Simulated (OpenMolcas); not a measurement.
**Multiconfigurational calculation, with input and output: Ti³⁺**

Ti³⁺, among 6 point charges of −1 e at 2.11 Å, tetragonal octahedron (D4h), axial distortion 0.95, whose field is part of the energies. Computed at this level: state-averaged CASSCF, active space 1 electron in the shell 3d, basis ANO-RCC-VDZP, DKH2 scalar Hamiltonian, spin-orbit coupling by RASSI with atomic mean-field integrals (OpenMolcas).

## Input file
```
&GATEWAY
Coord
1

Ti 0.0 0.0 0.0
Basis=ANO-RCC-VDZP
Group=XYZ
NoMove
AngMom=0.0 0.0 0.0
AMFI
XField
3 Angstrom 0
2.110000 0.000000 0.000000 -1.000000
0.000000 2.110000 0.000000 -1.000000
0.000000 0.000000 2.004500 -1.000000
&SEWARD
&RASSCF
FileOrb=start.orb
Symmetry=1
Spin=2
nActEl=1 0 0
Inactive=3 6
Ras2=5 0
CIRoot=5 5 1
SDav=5
CIMx=300
Iter=120 100
PrWF=0.3
OrbListing=Nothing
MaxOrb=0
>>> COPY $Project.JobIph JOB001
&RASSI
NrOfJobIphs=1 5
1 2 3 4 5
IphNames
JOB001
EJob
SpinOrbit
DIPRint=1.0
SOCoupling=1000.0
Subsets=2
Property=9
'ANGMOM' 1 'ANGMOM' 2 'ANGMOM' 3 'MLTPL  1' 1 'MLTPL  1' 2 'MLTPL  1' 3
'AMFI' 1 'AMFI' 2 'AMFI' 3
SOProperty=3
'ANGMOM' 1 'ANGMOM' 2 'ANGMOM' 3
```

The file start.orb holds starting orbitals from an earlier step. A driver script formed the levels outside the program, from RASSI's spin-orbit matrix and the active-space energies, averaged over the components of each term or state.

Run as:
```bash
OMP_NUM_THREADS=1 MOLCAS_MEM=1689 MOLCAS_PROJECT=a pymolcas a.inp > a.log  # once for each step of the input, in one work folder
```

## Log (extracts)
```
--- SEWARD ---
Basis set label: TI.ANO-RCC...5S4P2D1F.

      Electronic valence basis set:
      ------------------
      Associated Effective Charge  22.000000 au
      Associated Actual Charge     22.000000 au
      Nuclear Model: Point charge

      Shell  nPrim  nBasis  Cartesian Spherical Contaminant
         s      21       5        X
         p      15       4        X
         d      10       2                 X
         f       6       1                 X
                  Relativistic Douglas-Kroll-Hess integrals:
                    - DKH order of Hamiltonian: 2
                    - DKH order of Properties : 0
                  Atomic mean-field integrals
--- RASSCF ---
Wave function specifications:
      -----------------------------

      Number of closed shell electrons          18
      Number of electrons in active shells       1
      Max number of holes in RAS1 space          0
      Max nr of electrons in RAS3 space          0
      Number of inactive orbitals                9
      Number of active orbitals                  5
      Number of secondary orbitals              20
      Spin quantum number                      0.5
      State symmetry                             1
Orbital specifications:
      -----------------------

      Symmetry species                           1   2
                                                ag  au
      Frozen orbitals                            0   0
      Inactive orbitals                          3   6
      Active orbitals                            5   0
      RAS1 orbitals                              0   0
      RAS2 orbitals                              5   0
      RAS3 orbitals                              0   0
      Secondary orbitals                         7  13
      Deleted orbitals                           0   0
      Number of basis functions                 15  19
      Number of CSFs                             5
      Number of root(s) required                 5
      Iter CI   SX   CI       RASSCF       Energy    max ROT     max BLB   max BLB  Level Ln srch  Step   QN
          iter iter root      energy       change     param      element    value   shift minimum  type update
 Nr of preliminary CI iterations:   1
        1   1    5    0  -855.59452161    0.00E+00   2.09E-01*   6  12 2 -2.36E-01*  0.32   0.00    SX    NO
        2   1    5    0  -855.67301110   -7.85E-02* -1.87E-02    5  11 2  5.61E-02*  0.43   0.00    SX    NO
        3   1    4    0  -855.67474748   -1.74E-03* -7.30E-03    5  11 2  4.87E-03*  0.43   0.00    SX    NO
        4   1    4    0  -855.67482835   -8.09E-05*  1.51E-03    5  11 2  1.99E-03*  0.43   0.00    SX    NO
        5   1    4    0  -855.67483311   -4.75E-06* -5.66E-04    5  11 2  4.13E-04*  0.43   1.33    QN   YES
        6   1    3    0  -855.67483342   -3.16E-07*  2.03E-05    5   8 2 -1.77E-05   0.43   1.00    QN   YES
        7   1    3    0  -855.67483342   -3.55E-10   1.09E-05    4   7 2 -4.03E-06   0.43   1.31    QN   YES
      Convergence after  7 iterations
        8   1    3    0  -855.67483342   -3.29E-11   1.09E-05    3   9 1  4.30E-07   0.43   1.31    QN   YES
      Natural orbitals and occupation numbers for root  1
      sym 1:   1.000000  -0.000000   0.000000  -0.000000  -0.000000
      Natural orbitals and occupation numbers for root  2
      sym 1:  -0.000000   0.000000   0.000000   1.000000   0.000000
      Natural orbitals and occupation numbers for root  3
      sym 1:  -0.000000   1.000000   0.000000   0.000000   0.000000
::    RASSCF root number  1 Total energy:   -855.68260085
::    RASSCF root number  2 Total energy:   -855.67963121
::    RASSCF root number  3 Total energy:   -855.67963121
::    RASSCF root number  4 Total energy:   -855.66914717
::    RASSCF root number  5 Total energy:   -855.66315665
--- RASSI ---
SPIN-FREE ENERGIES:
  (Shifted by EMIN (a.u.) =       -855.6826008532)

 SF State       Relative EMIN(au)   Rel lowest level(eV)    D:o, cm**(-1)      L_eff

     1             0.0000000000        0.0000000000              0.0000         2.0
     2             0.0029696386        0.0808079834            651.7603         2.0
     3             0.0029696386        0.0808079834            651.7603         2.0
     4             0.0134536784        0.3660932405           2952.7411         2.0
     5             0.0194442025        0.5291037049           4267.5092         2.0
     Dipole printing threshold changed to   1.00000000E+00
Eigenvalues of complex Hamiltonian:
   -----------------------------------
  (Shifted by EMIN (a.u.) =       -855.6826008532)

 SO State       Relative EMIN(au)   Rel lowest level(eV)    D:o, cm**(-1)     J-value

     1            -0.0001101305        0.0000000000              0.0000         1.0
     2            -0.0001101305        0.0000000000              0.0000         1.0
     3             0.0025869592        0.0733915488            591.9428         1.8
     4             0.0025869592        0.0733915488            591.9428         1.8
     5             0.0033630091        0.0945089437            762.2660         1.9
     6             0.0033630091        0.0945089437            762.2660         1.9
     7             0.0135102323        0.3706289540           2989.3241         1.2
     8             0.0135102323        0.3706289540           2989.3241         1.2
     9             0.0194870880        0.5332674822           4301.0923         2.1
    10             0.0194870880        0.5332674822           4301.0923         2.1
Weights of the five most important spin-orbit-free states for each spin-orbit state.

 SO State  Total energy (au)           Spin-free states, spin, and weights
 -------------------------------------------------------------------------------------------------------
    1        -0.000110       1 0.5  0.9754    2 0.5  0.0107    3 0.5  0.0107    4 0.5  0.0031    5 0.5  0.0000
    2        -0.000110       1 0.5  0.9754    2 0.5  0.0107    3 0.5  0.0107    4 0.5  0.0031    5 0.5  0.0000
    3         0.002587       3 0.5  0.4987    2 0.5  0.4987    5 0.5  0.0025    1 0.5  0.0000    4 0.5  0.0000
    4         0.002587       3 0.5  0.4987    2 0.5  0.4987    5 0.5  0.0025    1 0.5  0.0000    4 0.5  0.0000
    5         0.003363       2 0.5  0.4882    3 0.5  0.4882    1 0.5  0.0221    4 0.5  0.0014    5 0.5  0.0000
    6         0.003363       3 0.5  0.4882    2 0.5  0.4882    1 0.5  0.0221    4 0.5  0.0014    5 0.5  0.0000
    7         0.013510       4 0.5  0.9955    1 0.5  0.0024    2 0.5  0.0010    3 0.5  0.0010    5 0.5  0.0000
    8         0.013510       4 0.5  0.9955    1 0.5  0.0024    2 0.5  0.0010    3 0.5  0.0010    5 0.5  0.0000
    9         0.019487       5 0.5  0.9975    2 0.5  0.0013    3 0.5  0.0013    1 0.5  0.0000    4 0.5  0.0000
   10         0.019487       5 0.5  0.9975    3 0.5  0.0013    2 0.5  0.0013    1 0.5  0.0000    4 0.5  0.0000
 -------------------------------------------------------------------------------------------------------
```

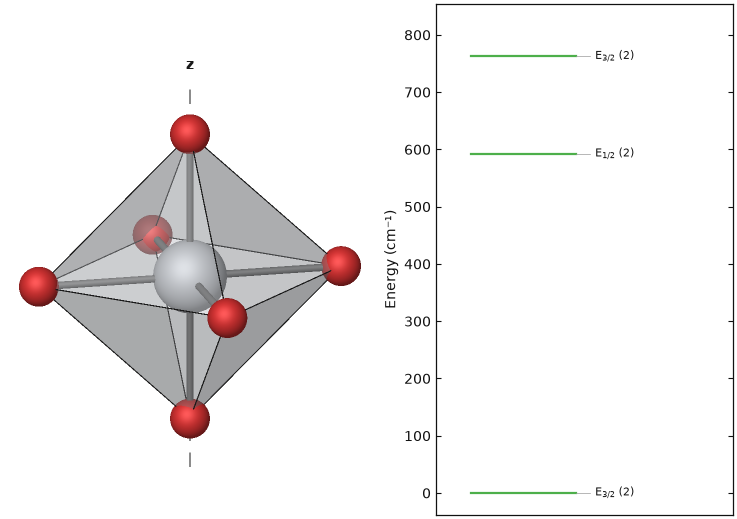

**Figure 1.** Ti³⁺ (3d) among 6 point charges of −1 e at 2.11 Å, arranged as: tetragonal octahedron (D4h), axial distortion 0.95, with its levels. Labels give the representation in O, Td, D4 or D3 as the site allows (double group for half-integer spin) where it could be assigned and, in brackets, the degeneracy; spin-free states, where drawn, share the zero of the spin-orbit levels. The ground level is E₃/₂, a Kramers doublet, 100 % from states of spin multiplicity 2. Its principal g values are 1.43, 1.56 and 1.56. The next level lies at 592 cm⁻¹ (E₁/₂).

## Results in brief

- outcome: converged
- energy of the lowest spin-free term: −855.68260 hartree
- energy of the lowest spin-orbit level: −855.68271 hartree
- largest spread among components of a term: 0.0 cm⁻¹
- hardware: 1 CPU thread, shared host
- wall time: 1.2 s

## Notes

Limits: point charges lack covalency, field too small at true ligand charges.
